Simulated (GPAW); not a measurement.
**MoSe2: optical spectrum from first principles**

Wanted: where MoSe2 starts to absorb, how strongly, and its refractive index. The cell comes from an older database entry, whose edges can differ from later determinations, mostly by under a per cent.

Calculated with GPAW 26.7.0; DFT, PBE, plane-wave PAW (GPAW data sets), scalar-relativistic, RPA, optical limit.

The database entry behind the starting cell has ideal inner coordinates that were not refined, so it need not match the best structure at ambient conditions.

## Step 1: Starting point

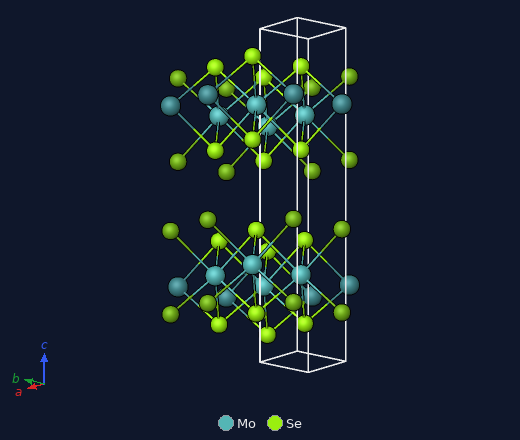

Start, viewed from a free direction; molybdenum teal, selenium green. 2×2×1 cells are drawn. Some periodic images of atoms are drawn too.

Coordinates:

```xyz
6
Lattice="3.2880 0.0000 0.0000 -1.6440 2.8475 0.0000 0.0000 0.0000 12.9000" Properties=species:S:1:pos:R:3 pbc="T T T"
Mo    1.6440    0.9492    9.6750
Mo    0.0000    1.8983    3.2250
Se    1.6440    0.9492    4.8375
Se    0.0000    1.8983   11.2875
Se    1.6440    0.9492    1.6125
Se    0.0000    1.8983    8.0625
```

## Step 2: Dielectric function, RPA

Local fields let the induced charge screen the field inside the cell, which as a rule lowers ε, most along directions where the density is uneven.

The input, df.py:

```python
from gpaw.response.df import DielectricFunction

df = DielectricFunction('full.gpw', frequencies={'type': 'nonlinear', 'domega0': 0.03, 'omega2': 8},
                        ecut=70,
                        eta=0.12,
                        nbands=90,
                        txt='df.txt')
for direction in ['x', 'z']:
    df.get_dielectric_function(xc='RPA', direction=direction, filename=f'df_{direction}.csv')
```

Started as:

```bash
OMP_NUM_THREADS=1 python df.py
```

Numbers of over 12 decimals in the logs are rounded to 6 here.

What it wrote:

```text
Using integrator: PointIntegrator
NonLinearFrequencyDescriptor(from 0.000 to 92.916 eV, 534 points)
Nonperiodic BCs:  [False False False]
Using integrator: PointIntegrator
NonLinearFrequencyDescriptor(from 0.000 to 92.916 eV, 534 points)
Nonperiodic BCs:  [False False False]

Calculating chi0 body with:
    Ground state adapter containing:
    Number of spins: 1
    Number of kpoints: 432
    Number of irreducible kpoints: 50
    Number of completely occupied states: 26
    Number of partially occupied states: 26

    Linear response parametrization:
    q_c: [0.0, 0.0, 0.0]
    Number of frequency points: 534
    Planewave cutoff: 70.0
    Number of bands: 90
    Number of planewaves: 149
    Broadening (eta): 0.12

Integrating chi0 body.

Symmetries of q_c:
    Direct symmetries (Uq -> q): 12
    Indirect symmetries (TUq -> q): 0
In total 12 allowed symmetries.

50 groups of equivalent kpoints. 88.425926% reduction.

Integral kind: spectral function

Calculating chi0 optical extensions with:
    Ground state adapter containing:
    Number of spins: 1
    Number of kpoints: 432
    Number of irreducible kpoints: 50
    Number of completely occupied states: 26
    Number of partially occupied states: 26

    Linear response parametrization:
    Number of frequency points: 534
    Planewave cutoff: 70.0
    Number of bands: 90
    Number of planewaves: 149
    Broadening (eta): 0.12
Integrating chi0 head and wings.

Symmetries of q_c:
    Direct symmetries (Uq -> q): 12
    Indirect symmetries (TUq -> q): 0
In total 12 allowed symmetries.

50 groups of equivalent kpoints. 88.425926% reduction.

Integral kind: spectral function wings
```

Wall time 2.7 min (1 thread of Arm Neoverse N1, shared host); peak memory 0.82 GiB.

This step gave:

| Item | Value |
| --- | --- |
| electronic dielectric constant ε∞, mean over x, y and z (by symmetry where fewer were run) | 12.08 |
| main peak of Im epsilon, first axis | 2.800 eV |

The Im ε has structure finer than the step of the table below, so its rows give means over 1 eV, whole bins alone (the curve runs from 0 to 14.0 eV). Peaks (eV: height): E ∥ x 2.8: 22.8; E ∥ z 2.5: 7.00, 7.4: 5.66, 9.5: 7.55.

Values under the direct gap are tails of Lorentzian lines. The Im ε by photon energy; means over each step:

| photon energy (eV) | E ∥ x | E ∥ z |
| --- | --- | --- |
| 1 | 1.11 | 0.123 |
| 2 | 8.85 | 2.46 |
| 3 | 19.6 | 4.38 |
| 4 | 14.2 | 3.19 |
| 5 | 9.82 | 2.64 |
| 6 | 6.93 | 2.97 |
| 7 | 4.10 | 4.27 |
| 8 | 2.41 | 4.19 |
| 9 | 3.16 | 6.37 |
| 10 | 4.16 | 6.12 |
| 11 | 3.67 | 5.25 |
| 12 | 2.43 | 3.57 |
| 13 | 2.06 | 2.13 |

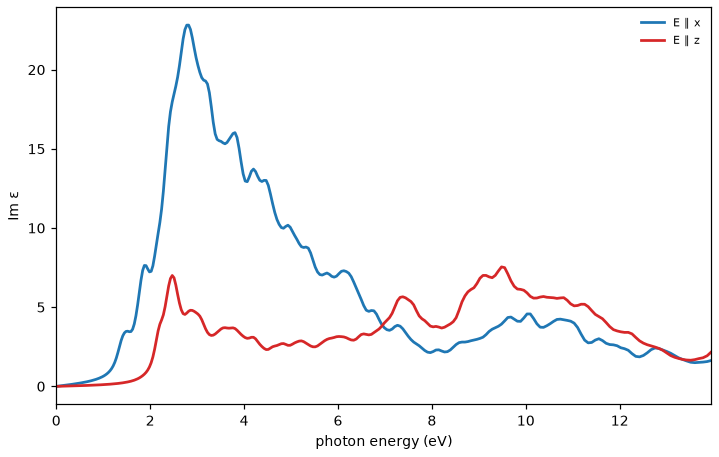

Im ε against photon energy.

Table of Re ε by photon energy:

| photon energy (eV) | E ∥ x | E ∥ z |
| --- | --- | --- |
| 0 | 14.8 | 6.61 |
| 1 | 16.8 | 7.00 |
| 2 | 20.2 | 9.73 |
| 3 | 7.12 | 4.62 |
| 4 | 0.470 | 3.91 |
| 5 | -1.81 | 4.51 |
| 6 | -1.51 | 4.63 |
| 7 | -2.24 | 5.39 |
| 8 | -0.473 | 3.38 |
| 9 | 0.942 | 4.01 |
| 10 | 0.247 | 0.468 |
| 11 | -1.36 | -0.571 |
| 12 | -1.30 | -1.34 |
| 13 | -1.14 | -1.22 |

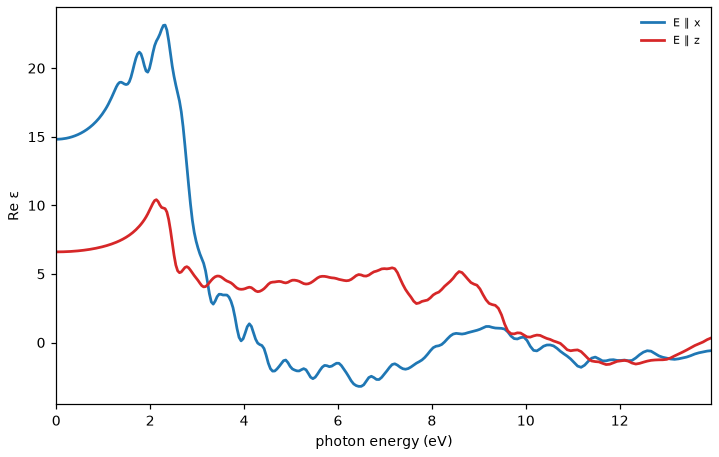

Re ε against photon energy.

The reflectivity at normal incidence has structure finer than the step of the table below, so its rows give means over 1 eV, whole bins alone (the curve runs from 0 to 14.0 eV). Peaks (eV: height): E ∥ x 2.8: 51.0, 6.5: 49.0, 11.2: 41.3, 12.3: 39.0, 13.3: 38.7; E ∥ z 2.4: 31.0, 7.3: 25.9, 9.6: 34.2, 12.3: 39.2.

Reflectivity at normal incidence against photon energy; means over each step:

| photon energy (eV) | E ∥ x (%) | E ∥ z (%) |
| --- | --- | --- |
| 1 | 37.2 | 20.5 |
| 2 | 43.7 | 26.7 |
| 3 | 49.3 | 22.4 |
| 4 | 46.8 | 17.9 |
| 5 | 46.5 | 16.8 |
| 6 | 44.5 | 18.3 |
| 7 | 43.8 | 22.5 |
| 8 | 28.8 | 21.0 |
| 9 | 19.4 | 28.4 |
| 10 | 28.0 | 32.1 |
| 11 | 35.3 | 34.5 |
| 12 | 36.5 | 38.0 |
| 13 | 34.7 | 34.9 |

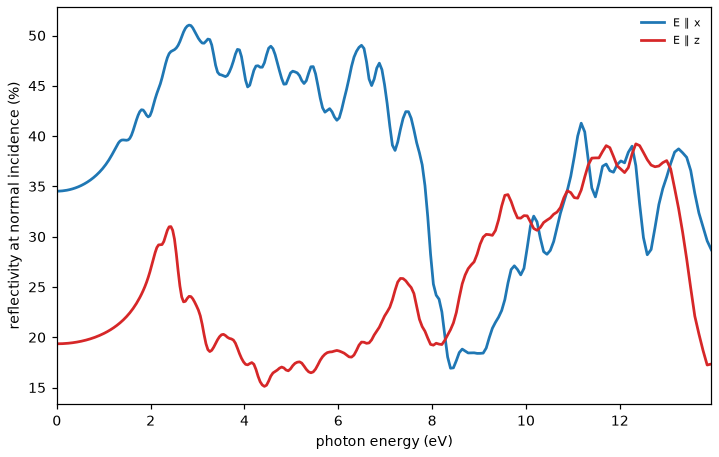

Reflectivity at normal incidence against photon energy.

Values under the direct gap are tails of Lorentzian lines. Table of Im ε, E ∥ x by photon energy; read off at these points:

| photon energy (eV) | without local fields | with local fields |
| --- | --- | --- |
| 0.0 | 0 | 0 |
| 1.0 | 0.741 | 0.639 |
| 2.0 | 8.63 | 7.25 |
| 2.7 | 23.1 | 21.9 |
| 2.8 | 23.2 | 22.8 |
| 3.0 | 19.4 | 20.5 |
| 4.0 | 13.4 | 13.2 |
| 5.0 | 11.2 | 9.95 |
| 6.0 | 7.60 | 7.06 |
| 7.0 | 3.66 | 3.67 |
| 8.0 | 2.13 | 2.17 |
| 9.0 | 3.38 | 3.01 |
| 10.0 | 5.48 | 4.48 |
| 11.0 | 4.64 | 4.04 |
| 12.0 | 2.82 | 2.48 |
| 13.0 | 2.50 | 2.21 |

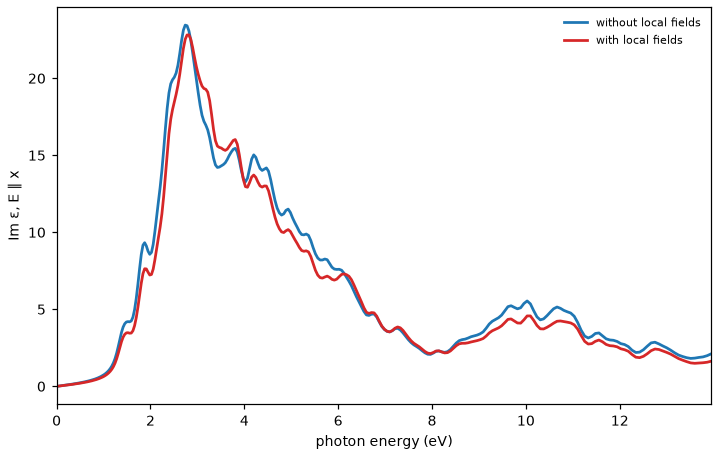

Im ε, E ∥ x against photon energy.

The loss function −Im 1/ε at q → 0 has structure finer than the step of the table below, so its rows give means over 1 eV, whole bins alone (the curve runs from 0 to 14.0 eV). Peaks (eV: height): E ∥ x 8.3: 0.460, 12.5: 0.454; E ∥ z 13.6: 0.583.

Values under the direct gap are tails of Lorentzian lines. Loss function −Im 1/ε at q → 0 against energy loss; means over each step:

| energy loss (eV) | E ∥ x | E ∥ z |
| --- | --- | --- |
| 1 | 0.00338 | 0.00238 |
| 2 | 0.0155 | 0.0230 |
| 3 | 0.0430 | 0.102 |
| 4 | 0.0698 | 0.118 |
| 5 | 0.0989 | 0.1000 |
| 6 | 0.130 | 0.0957 |
| 7 | 0.192 | 0.0965 |
| 8 | 0.376 | 0.137 |
| 9 | 0.297 | 0.112 |
| 10 | 0.238 | 0.163 |
| 11 | 0.248 | 0.187 |
| 12 | 0.334 | 0.242 |
| 13 | 0.392 | 0.391 |

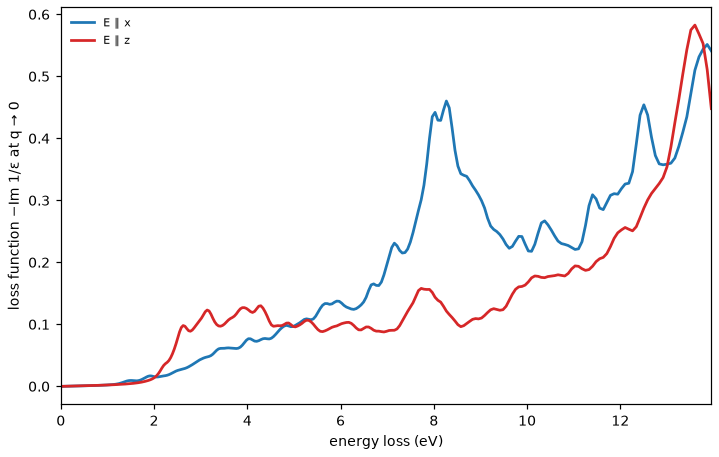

Loss function −Im 1/ε at q → 0 against energy loss.

At chosen wavelengths:

| wavelength (nm) | n x | k x | R (%) x | 1/α x | n z | k z | R (%) z | 1/α z |
| --- | --- | --- | --- | --- | --- | --- | --- | --- |
| 1550 | 3.99 | 0.050 | 35.9 | 2.5 µm | 2.62 | 0.015 | 20.0 | 8.3 µm |
| 1064 | 4.22 | 0.127 | 38.1 | 668 nm | 2.68 | 0.027 | 20.8 | 3.2 µm |
| 800 | 4.37 | 0.395 | 39.7 | 161 nm | 2.80 | 0.053 | 22.4 | 1.2 µm |
| 633 | 4.52 | 0.814 | 41.9 | 62 nm | 3.08 | 0.176 | 26.1 | 286 nm |
| 532 | 5.00 | 1.413 | 47.4 | 30 nm | 3.22 | 0.815 | 30.3 | 52 nm |
| 365 | 3.10 | 2.552 | 46.8 | 11 nm | 2.31 | 0.723 | 19.5 | 40 nm |
| 248 | 2.04 | 2.442 | 46.3 | 8.1 nm | 2.20 | 0.594 | 17.0 | 33 nm |

Below the direct gap, k and the depth come from the tails of the Lorentzian lines, not from transitions.

Rows near the edge hang on the gap, which this functional as a rule makes too small, and phonon-assisted absorption is left out.

## Step 3: What came out

| Quantity | Value |
| --- | --- |
| electronic dielectric constant ε∞, mean over x, y and z (by symmetry where fewer were run) (RPA) | 12.1 |
| main peak of Im epsilon, first axis | 2.80 eV |

**Reading.** At this level (PBE, RPA) MoSe2 has a mean ε∞ = 12.1 and n = 3.99 at 1550 nm (E ∥ x), and Im ε peaks at 2.8 eV (E ∥ x). Local fields change the static value along x from 15.75 to 14.82 (-6 %). Distinct maxima of Im ε, read by a parabola through the highest points, lie at 2.80 eV (23) and 10.06 eV (4.6) for E ∥ x. The static values by axis are 14.82 (x), 6.61 (z). Excitons and phonon-assisted transitions are missing; PBE gaps are as a rule too small, which pulls the onset down and ε∞ up. The sum runs over mesh points, so small or evenly spaced maxima can still be ripples of the mesh. In this version of GPAW the matrix elements of the optical limit are incomplete, which can lower ε − 1 by up to a tenth where first-row anions or d states rule, and shift it by more in d metals.

[Machine, clock and banner lines and Python warnings are left out of the logs.]

[Logs are printed without paths, hosts, clocks, repeated set-up lines and the standing remarks that a program may print on its own settings, such as how far it seeks lower states.]

[Hosts, paths, dates, database ids (printed as entryN), source tags and the programs' standing remarks are cut or masked in the printed files.]
